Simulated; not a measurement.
# Single-point calculation of ZrVCr

ZrVCr (6 atoms in the cell), computed with DFT PBE, scalar-relativistic, plane waves, PAW, no spin polarisation.

The structure derives from a Materials Project entry. Figures and captions count atoms from 1; the log counts them from 0 in places.

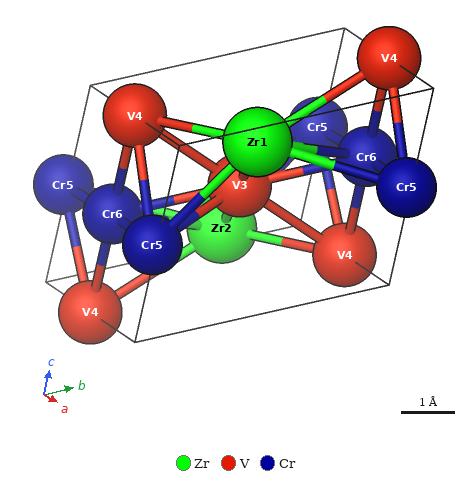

*The structure as given in the input (ball-and-stick view of the cell of the calculation, set on other vectors, seen slightly off an axis; atoms are numbered from 1 in the order of the input). An atom can appear more than once, as a periodic image.*

## Input
```yaml
crystal:
  lattice:
    - [-4.94521284, 0.0, 0.0]
    - [-2.47260642, -2.64030276, 3.60616502]
    - [-2.47260642, 2.64030276, 3.60616502]
  atoms:
    - { symbol: Zr, position: [0.12252109, 0.62747891, 0.12747891] }
    - { symbol: Zr, position: [0.87747891, 0.37252109, 0.87252109] }
    - { symbol: V, position: [0.5, 0.5, 0.5] }
    - { symbol: V, position: [0.5, 0.0, 0.0] }
    - { symbol: Cr, position: [0.4933254836, 0.0233362892, 0.4939419129] }
    - { symbol: Cr, position: [0.0, 0.0, 0.5] }
basis:
  ecutwfc: 420
  fft_grid_basis: typed
kpoints:
  mp_grid: { grid: [8, 8, 8] }
hamiltonian:
  xc: pbe
  pseudopotentials: { kind: paw }
scf:
  occupations: { method: gaussian, width: 0.05 }
output:
  forces: true
  stress: true
  eigenvalues: true
  bader: true
  write_density: true
  volumetric_format: npy
```

Run as:
```bash
dft run input.yaml --threads 2 --pin off --max-ram 4096MiB --backend cpu --events-out ev --progress --plain --runs-dir out
```

## The program's output
```
Engine: dft, aarch64-unknown-linux-gnu
Pseudopotentials: kind: paw
Pseudopotential: Zr, paw, valence charge 12, recommended cutoff 420 eV (normal), Zr.paw
Pseudopotential: V, paw, valence charge 13, recommended cutoff 420 eV (normal), V.paw
Pseudopotential: Cr, paw, valence charge 14, recommended cutoff 420 eV (normal), Cr.paw
Functional definition: PBE
  parameter kappa = 0.804
  parameter beta = 0.06672455060314922
  exchange = pbe_x(kappa = kappa, mu = beta*pi^2/3)
  correlation = pbe_c(beta = beta)
Crystal: 6 atoms, lattice volume = 94.170 Å³
Basis set: ecut = 420 eV, 1833 PW (Γ), exchange–correlation on 72×72×72 points (8 copies of the dense FFT grid, shifted against one another)
Bands: 47, of which v1, the nominal top of the filled ones, is band 39 counted from 1 (38 counted from 0)
Symmetry: 1 space group operations
Space group: P1 (ITA 1), of the structure as read, at distance tolerance 4.5e-5 Å
k-points: 260 of 512 (time reversal used)
Non-local potential: Zr, projectors of the file, l = 0: 3, l = 1: 2, l = 2: 2, l = 3: 2
Non-local potential: V, projectors of the file, l = 0: 3, l = 1: 2, l = 2: 3, l = 3: 1
Non-local potential: Cr, projectors of the file, l = 0: 3, l = 1: 2, l = 2: 3, l = 3: 1
PAW form: soft (Blöchl's): semilocal exchange-correlation on the pseudo side does not see the compensation charge
PAW one-centre angular grid: Zr, 590 points (default); XC on 64 Gauss nodes
PAW one-centre angular grid: V, 590 points (default); XC on 64 Gauss nodes
PAW one-centre angular grid: Cr, 590 points (default); XC on 64 Gauss nodes
Initial density: superposition of atomic densities (neutral atoms: chi_scale 0, normalization atom), corrected by the library's trained network
Initial wavefunctions: pseudopotential atomic-orbital guess
Functional: x = pbe(κ = 0.804, μ = 0.2195149727645171), c = pbe(β = 0.06672455060314922)
SCF iter   1: F=—  HF=-20948.074298 eV  |F-HF|=—  |Δ(HF+E_count)|=         —  Δρ=5.39e-3  dr2=2.76e-2  ethr=1.77e-3  ⟨swp⟩=6.0  Hψ=43447  notcnv=0
preconditioner: auto → Kerker (q_TF=auto, 2.644 Å⁻¹)  [metal: Δε(μ)=0.001 eV  Ē_g=2.843 eV  σ=0.050 eV  W_gap=0.01  n_scr=26 (ndim 8)  ℏωp=21.0 eV  f_vac=0.000  D(μ)=7.72/eV (n_scr^D=88)]
SCF iter   2: F=—  HF=-20948.077560 eV  |F-HF|=—  |Δ(HF+E_count)|=   3.26e-3  Δρ=2.39e-3  dr2=4.17e-3  ethr=3.54e-5  ⟨swp⟩=1.5  Hψ=15274  notcnv=0  defer=5
SCF iter   3: F=—  HF=-20948.077459 eV  |F-HF|=—  |Δ(HF+E_count)|=   1.01e-4  Δρ=1.02e-3  dr2=9.00e-4  ethr=5.34e-6  ⟨swp⟩=2.0  Hψ=14075  notcnv=0  defer=5
SCF iter   4: F=—  HF=-20948.077401 eV  |F-HF|=—  |Δ(HF+E_count)|=   5.76e-5  Δρ=2.66e-4  dr2=5.52e-5  ethr=1.15e-6  ⟨swp⟩=2.0  Hψ=13102  notcnv=0  defer=5
SCF iter   5: F=—  HF=-20948.077400 eV  |F-HF|=—  |Δ(HF+E_count)|=   1.48e-6  Δρ=7.34e-5  dr2=5.62e-6  ethr=7.08e-8  ⟨swp⟩=2.0  Hψ=14779  notcnv=0  defer=5
SCF iter   6: F=—  HF=-20948.077399 eV  |F-HF|=—  |Δ(HF+E_count)|=   1.88e-7  Δρ=3.04e-5  dr2=9.43e-7  ethr=7.21e-9  ⟨swp⟩=2.4  Hψ=15539  notcnv=0  defer=5
SCF iter   7: F=-20948.077399 eV  HF=-20948.077399 eV  |F-HF|=4.12e-8  |Δ(HF+E_count)|=   5.42e-8  Δρ=8.77e-6  dr2=6.38e-8  ethr=1.28e-10  ⟨swp⟩=7.0  Hψ=48414  notcnv=0
SCF 1 converged in 7 iterations: F = -20948.077399 eV  dr2 = 6.38e-8
  greatest PAW one-centre occupation: 1.000 electrons in one spin orbital (limit 2), on the Cr atom at site 4 (counted from 0), in its partial waves of l = 0
```

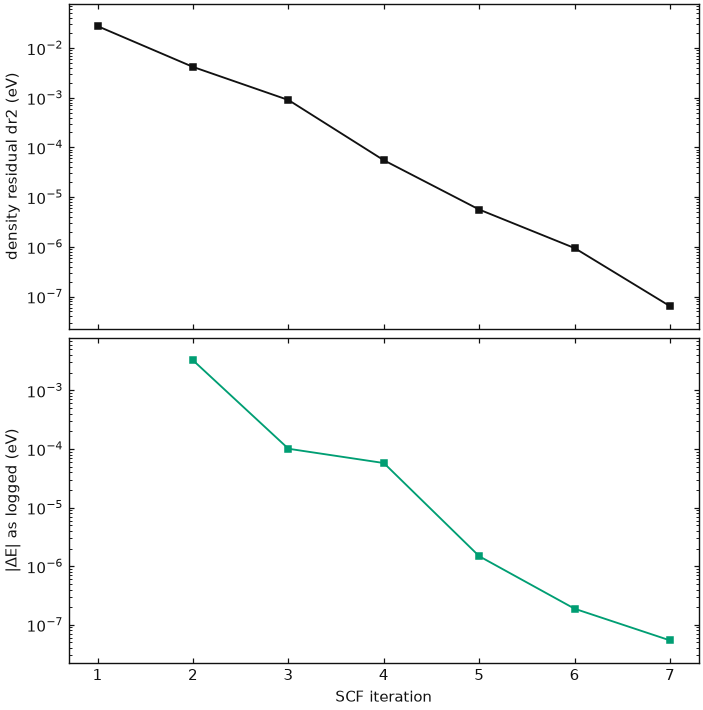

*Convergence of the self-consistent field: density residual dr2 and size of the energy change against the SCF iteration.*

The residual falls at every step.

```
SCF converged after 7 iterations
Free energy (F): -20948.077399 eV
Harris-Foulkes:  -20948.077399 eV  (|F-HF|=4.12e-8)
Internal energy: -20948.067402 eV  (E = F + TS)
E sigma→0 (E₀):  -20948.072401 eV
Entropy (-TS):   -0.009997 eV (-1.666 meV/atom)
Fermi energy:    16.017880 eV
--- Per-component energies (eV) ---
  E_band       = -793.610811
  E_kinetic    = 2028.268571
  E_local      = -6090.617810  (includes V_loc(G=0)·N_el)
  E_nonlocal   = 227.092078
  E_hartree    = 2574.735379
  E_xc         = -865.159957
  E_vxc        = -1071.060131  (∫ρ·V_xc dr)
  E_paw        = -10524.115437  (= ΣΔE_a)
  E_vpaw       = -1036.782956  (= ΣTr[D̂ρ^β])
  E_aug_tail   = 0.001332  (compensation charges beyond the density's cutoff)
  E_ewald      = -8298.271559
  E_smearing   = -0.009997  (= −TS)
  E_closure    = -0.000000  (closes the sum)
  Σ components = -20948.077399   (vs F -20948.077399, Δ=0.00e0)
--- Forces (eV/Å), atoms counted from 1 ---
  atom   1  Zr     0.00745953    -0.13970820     0.09601560
  atom   2  Zr    -0.00594404    -0.11360471     0.10973727
  atom   3  V     -0.02871041    -0.21150587     0.18749383
  atom   4  V     -0.05232293    -0.04445732     0.10773912
  atom   5  Cr     0.14846024     0.61942066    -0.59719705
  atom   6  Cr    -0.06894365    -0.11017035     0.09621864
  max |Σ_I F_I| component: 2.58e-5 eV/Å
--- Stress (GPa, compression-positive) ---
        2.428001       0.035413       0.001830
        0.035413       0.977440       0.033177
        0.001830       0.033177       1.666628
  P = ⅓ Tr σ = 1.6907 GPa (16.907 kbar)
--- Band table (eV; the first three rows and the last of 260) ---
  k-point 0: bands = ["-54.9874", "-54.9009", "-47.5661", "-47.4964", "-31.8390", "-31.7107", "-26.6595", "-26.3479", "-26.3275", "-26.2673", "-26.2510", "-26.0429", "-21.6322", "-21.4369", "-21.3889", "-21.3790", "-21.3494", "-21.1115", "-10.0968", "-10.0477", "-10.0068", "-9.7139", "-9.7017", "-9.6992", "9.8409", "12.7880", "13.4335", "13.4543", "13.5417", "14.3627", "14.5816", "14.8036", "14.9143", "15.0070", "15.3589", "15.3939", "16.0574", "16.3731", "16.7144", "17.1472", "17.2059", "17.3053", "17.4882", "17.5669", "17.6421", "17.6566", "17.8541"]
  k-point 1: bands = ["-54.9873", "-54.9009", "-47.5636", "-47.4991", "-31.8361", "-31.7139", "-26.6585", "-26.3467", "-26.3263", "-26.2669", "-26.2506", "-26.0428", "-21.6140", "-21.4356", "-21.3892", "-21.3819", "-21.3523", "-21.1322", "-10.0998", "-10.0484", "-10.0061", "-9.7174", "-9.6985", "-9.6967", "10.0111", "12.8549", "13.4567", "13.4701", "13.5821", "14.2291", "14.5449", "14.7604", "14.9384", "15.0487", "15.4373", "15.5464", "15.8946", "16.2520", "16.5636", "17.1603", "17.2168", "17.3425", "17.4778", "17.5497", "17.6399", "17.6838", "17.9052"]
  k-point 2: bands = ["-54.9873", "-54.9009", "-47.5564", "-47.5066", "-31.8284", "-31.7224", "-26.6562", "-26.3445", "-26.3229", "-26.2659", "-26.2496", "-26.0427", "-21.5619", "-21.4319", "-21.3903", "-21.3893", "-21.3589", "-21.1902", "-10.1068", "-10.0522", "-10.0051", "-9.7262", "-9.6899", "-9.6881", "10.4962", "12.9363", "13.4970", "13.5401", "13.7284", "13.8718", "14.5934", "14.7636", "14.9964", "15.1473", "15.4402", "15.5056", "15.6836", "16.1241", "16.3421", "16.9796", "17.2500", "17.3149", "17.4671", "17.5233", "17.6096", "17.6277", "17.7823"]
  k-point 259: bands = ["-54.9463", "-54.9420", "-47.5668", "-47.4964", "-31.8035", "-31.7487", "-26.3705", "-26.3441", "-26.3025", "-26.2930", "-26.2860", "-26.2820", "-21.6406", "-21.4416", "-21.4032", "-21.3839", "-21.3538", "-21.1134", "-10.0963", "-10.0905", "-10.0385", "-9.7011", "-9.6758", "-9.6665", "12.0535", "12.3782", "13.3031", "13.5785", "13.6658", "14.4266", "14.8277", "14.9548", "15.2010", "15.2464", "15.3204", "15.4296", "15.5453", "15.6829", "15.7169", "15.8605", "17.4112", "17.4594", "17.6176", "17.6512", "17.6786", "17.7193", "17.9008"]
--- Bader charges: 6 sites ---
  site symbol  charge [e]  shift [e]
     0     Zr      0.9345     0.0000
     1     Zr      0.9383     0.0000
     2      V     -0.1365     0.0013
     3      V     -0.1376     0.0016
     4     Cr     -0.8009     0.0014
     5     Cr     -0.7978     0.0016
  estimated error of the sums over rays = 9.5e-4 e
```

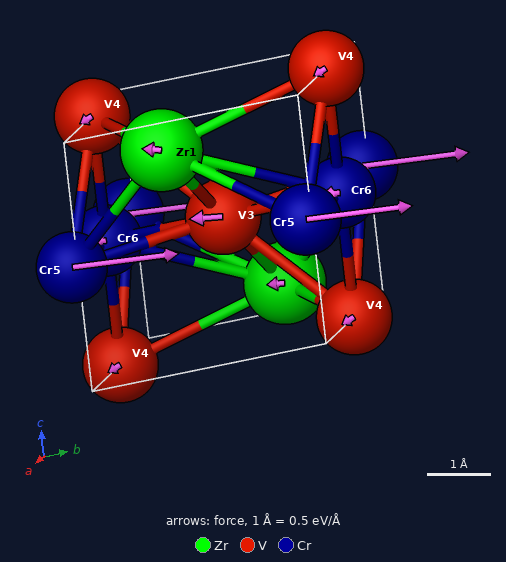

*Forces on the atoms as pink arrows (ball-and-stick view of the cell of the calculation, set on other vectors, seen slightly off an axis; atoms are numbered from 1 in the order of the input).*

The largest act on Cr5 (0.87 eV/Å); V3 (0.28 eV/Å). The geometry is not a stationary point of this energy.

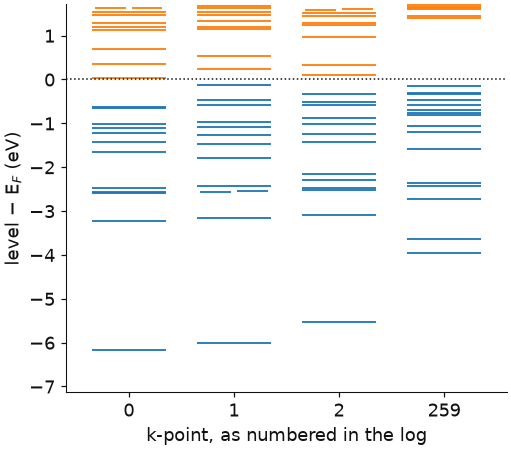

*Kohn–Sham levels near the Fermi level (dotted) at the few k-points that the log prints; levels within 0.02 eV of each other stand side by side.*

The system is metallic on the full mesh.

## Results in brief

| quantity | value |
| --- | --- |
| outcome | converged |
| space group (tolerance 0.01 Å) | P1 (1) |
| electrons treated | 78 |
| free energy | −20948.0774 eV |
| Fermi energy | 16.018 eV |
| gap on the k-point mesh | none (metallic) |
| pressure | 1.69 GPa |
| largest force (length of the vector) | 0.873 eV/Å |
| hardware | 2 threads of Arm Neoverse V1, 112 GiB of memory available, shared host |
| wall time | 1.7 min (CPU time 3.4 min) |
| peak memory | 0.99 GiB |

## Notes

The run has no spin polarisation, so a magnetic state may lie lower.
